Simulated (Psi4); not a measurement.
**C4H8 (cis-2-butene): B3LYP/6-31G(d) (spherical functions)**

What is the energy change on altering one bond length of C4H8 (cis-2-butene) at B3LYP/6-31G* (spherical functions)? 

The results are computed with Psi4 1.11.

2 further runs of the same task are left out: 2 set aside as unsound or not needed. Runs told in other sessions of the task aren't counted.

**The experiment to reproduce.**

NIST CCCBDB quotes, for the gas: dipole moment 0.26 D.

The runs below are set against these values where they give the same quantity.

## (1) Starting point

The species is C4H8 (12 atoms), meant as a singlet with charge 0. As SMILES, `C/C=C\C`. The shape is that of a PBE0-D4/def2-TZVP optimisation.

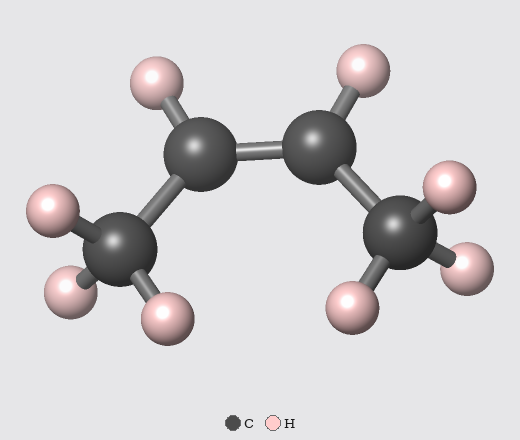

The structure, seen from a chosen angle (carbon dark grey, hydrogen pink).

## (2) The energy at B3LYP/6-31G(d) (spherical functions)

The input, input.json:

```json
{
 "schema_name": "qcschema_input",
 "schema_version": 1,
 "molecule": {
  "schema_name": "qcschema_molecule",
  "schema_version": 2,
  "symbols": ["C", "C", "C", "C", "H", "H", "H", "H", "H", "H", "H", "H"],
  "geometry": [-1.9312812, 2.38067697, -0.19290324, -1.27467696, 0.18441837, 1.44541372, 0.52099749, -1.53241671, 1.06212057, 2.32050809, -1.68484202, -1.10057649, -3.90118841, 2.26706664, -0.8149066, -1.7470896, 4.15575341, 0.85372157, -0.74562924, 2.51203183, -1.87209498, -2.4136149, -0.01260447, 3.14552472, 0.72223443, -3.01135417, 2.47586248, 2.1162098, -3.48631793, -2.09733144, 2.05670232, -0.17094463, -2.47229089, 4.27684706, -1.6014862, -0.43255831],
  "molecular_charge": 0,
  "molecular_multiplicity": 1,
  "fix_symmetry": "c1",
  "fix_com": true,
  "fix_orientation": true
 },
 "driver": "energy",
 "model": {
  "method": "b3lyp",
  "basis": "6-31G*"
 },
 "keywords": {
  "reference": "rks",
  "puream": true,
  "e_convergence": 1e-09,
  "d_convergence": 1e-08,
  "scf_type": "pk",
  "dft_radial_points": 99,
  "dft_spherical_points": 590,
  "scf_properties": ["MAYER_INDICES", "DIPOLE", "QUADRUPOLE"]
 }
}
```

Run with:

```sh
$ psi4 --qcschema input.json -n 1 --memory 2200MB
```

stdout:

```text
[...]
  Running in c1 symmetry.
[...]
  Nuclear repulsion =  117.996749242944063
[...]
  Multiplicity = 1
[...]
  Nalpha       = 16
  Nbeta        = 16
[...]
    Number of basis functions: 72
[...]
   @RKS iter   1:  -156.85980023653698   -3.06455e-01   1.11128e-02 ADIIS/DIIS
[...]
   @RKS iter  11:  -157.22134249683623   -5.68434e-14   6.26999e-10 DIIS
[...]
    Orbital Energies [Eh]
    ---------------------
    Doubly Occupied:
       1A    -10.169454     2A    -10.168673     3A    -10.166706
       4A    -10.166684     5A     -0.792051     6A     -0.719369
       7A     -0.650351     8A     -0.520410     9A     -0.474313
      10A     -0.413367    11A     -0.409655    12A     -0.397710
      13A     -0.380489    14A     -0.357516    15A     -0.327517
      16A     -0.234558
[...]
  @RKS Final Energy:  -157.22134249683623
   => Energetics <=
    Nuclear Repulsion Energy =            117.9967492429440625
    One-Electron Energy =                -443.3509853469957989
    Two-Electron Energy =                 188.1394458113387316
    DFT Exchange-Correlation Energy =     -20.0065522041232384
    Empirical Dispersion Energy =           0.0000000000000000
    VV10 Nonlocal Energy =                  0.0000000000000000
    Total Energy =                       -157.2213424968362290
[...]
 Multipole Moments:
 ------------------------------------------------------------------------------------
     Multipole            Electronic (a.u.)      Nuclear  (a.u.)        Total (a.u.)
 ------------------------------------------------------------------------------------
 L = 1.  Multiply by 2.5417464519 to convert [e a0] to [Debye]
 Dipole X            :          1.8396766           -1.8222440            0.0174326
 Dipole Y            :          3.2922067           -3.2608359            0.0313708
 Dipole Z            :         -6.1291088            6.0702539           -0.0588549
 Magnitude           :                                                    0.0689342
 L = 2.  Multiply by 1.3450342976 to convert [e a0^2] to [Debye ang]
 Quadrupole XX       :       -137.6028140          118.2395723          -19.3632418
 Quadrupole XY       :         91.1428313          -91.9463592           -0.8035279
[...]
```

The result, in JSON:

```text
{
 "driver": "energy",
 "model": {
  "method": "b3lyp",
  "basis": "6-31G*"
 },
 "success": true,
 "return_result": -157.22134249683623,
 "properties": {
  "calcinfo_nbasis": 72,
  "calcinfo_nmo": 72,
  "calcinfo_nalpha": 16,
  "calcinfo_nbeta": 16,
  "calcinfo_natom": 12,
  "nuclear_repulsion_energy": 117.99674924294406,
  "return_energy": -157.22134249683623,
  "scf_one_electron_energy": -443.3509853469958,
  "scf_two_electron_energy": 188.13944581133873,
  "scf_xc_energy": -20.00655220412324,
  "scf_dipole_moment": [0.01743256547936145, 0.03137081966182187, -0.05885489967306068],
  "scf_total_energy": -157.22134249683623,
  "scf_iterations": 11
 }
}
```

Run time: 22 s. Hardware: 1 thread of Intel Xeon Platinum 8259CL at 2.50GHz (Skylake/Cascade Lake), shared host; peak memory 1.5 GiB.

## (3) The distorted shape: energy and forces at B3LYP/6-31G(d) (spherical functions)

The input, calc.inp:

```
memory 2200 MB

molecule {
  0 1
  C     -1.90063173     2.65094749    -0.04336355
  C     -1.24402749     0.45468889     1.59495342
  C      0.55164696    -1.26214619     1.21166027
  C      2.35115756    -1.41457150    -0.95103680
  H     -3.87053894     2.53733716    -0.66536690
  H     -1.71644013     4.42602393     1.00326127
  H     -0.71497977     2.78230235    -1.72255528
  H     -2.38296543     0.25766605     3.29506442
  H      0.75288390    -2.74108365     2.62540217
  H      2.11620980    -3.48631793    -2.09733144
  H      2.08735179     0.09932589    -2.32275120
  H      4.30749653    -1.33121568    -0.28301861
  units au
  symmetry c1
  no_reorient
  no_com
}

set {
  basis 6-31G*
  puream true
  e_convergence 1e-09
  d_convergence 1e-08
  scf_type pk
  dft_radial_points 99
  dft_spherical_points 590
}

E, wfn = gradient("b3lyp", return_wfn=True)
oeprop(wfn, "MULLIKEN_CHARGES", "WIBERG_LOWDIN_INDICES", "LOWDIN_CHARGES", title="B3LYP")
```

Run with:

```sh
$ psi4 calc.inp calc.out -n 1
```

calc.out (excerpt; [...] marks lines left out):

```text
[...]
  Running in c1 symmetry.
[...]
  Nuclear repulsion =  117.409394571763542
[...]
  Multiplicity = 1
[...]
  Nalpha       = 16
  Nbeta        = 16
[...]
    Number of basis functions: 72
[...]
   @RKS iter   1:  -156.84639045635015   -3.48626e-01   1.10770e-02 ADIIS/DIIS
[...]
   @RKS iter  11:  -157.21012525309638   -3.66640e-12   6.08382e-09 DIIS
[...]
  @RKS Final Energy:  -157.21012525309638
   => Energetics <=
    Nuclear Repulsion Energy =            117.4093945717635421
    One-Electron Energy =                -442.1802039769577846
    Two-Electron Energy =                 187.5255566785968995
    DFT Exchange-Correlation Energy =     -19.9648725264990254
    Empirical Dispersion Energy =           0.0000000000000000
    VV10 Nonlocal Energy =                  0.0000000000000000
    Total Energy =                       -157.2101252530963791
[...]
 Multipole Moments:
 ------------------------------------------------------------------------------------
     Multipole            Electronic (a.u.)      Nuclear  (a.u.)        Total (a.u.)
 ------------------------------------------------------------------------------------
[...]
  -Total Gradient:
     Atom            X                  Y                   Z
    ------   -----------------  -----------------  -----------------
       1        0.001745710991    -0.003180832717     0.001650177954
       2        0.004432669354    -0.001715493796    -0.003519694180
       3       -0.003295123490     0.007942542327    -0.000583925882
       4        0.004179026605     0.051050113718     0.028567773711
       5        0.002480714544    -0.000364927211     0.001117250902
       6       -0.000116029625    -0.002605068261    -0.000848672339
       7       -0.000928923952    -0.000615051104     0.001938123611
       8        0.001238898527    -0.000442252695    -0.001639537267
       9       -0.000897846273     0.001522114257    -0.001026122974
      10       -0.007135583336    -0.055792769272    -0.029975954027
      11        0.000332971333     0.001196315473     0.003055852123
      12       -0.002036361660     0.003006341654     0.001263525389
[...]
```

It took 29 s on 1 thread of Intel Xeon Platinum 8259CL at 2.50GHz (Skylake/Cascade Lake), shared host; peak memory 1.5 GiB.

## (4) Summary of results

At B3LYP/6-31G* (spherical functions):

```
                                                          quantity          value
                                         first shape: total energy  -157.22134 Eh
                                        first shape: dipole moment         0.18 D
                                          first shape: HOMO energy       -6.38 eV
                                          first shape: LUMO energy        1.07 eV
                                        first shape: HOMO–LUMO gap        7.45 eV
                                     distorted shape: total energy  -157.21013 Eh
                                    distorted shape: dipole moment         0.24 D
                                      distorted shape: HOMO energy       -6.39 eV
                                      distorted shape: LUMO energy        0.93 eV
                                    distorted shape: HOMO–LUMO gap        7.32 eV
                         distorted shape: largest force on an atom     3.277 eV/Å
energy change with the C4–H10 bond stretched from 1.095 to 1.259 Å       0.305 eV
```

In words: With the C4–H10 bond stretched from 1.095 to 1.259 Å the energy rises by 0.31 eV (29.5 kJ/mol). The first shape isn't relaxed at this level, so the change isn't measured from a minimum. The measured dipole moment is 0.26 D (NIST CCCBDB); the computed value is 0.08 D (33 %) too low.
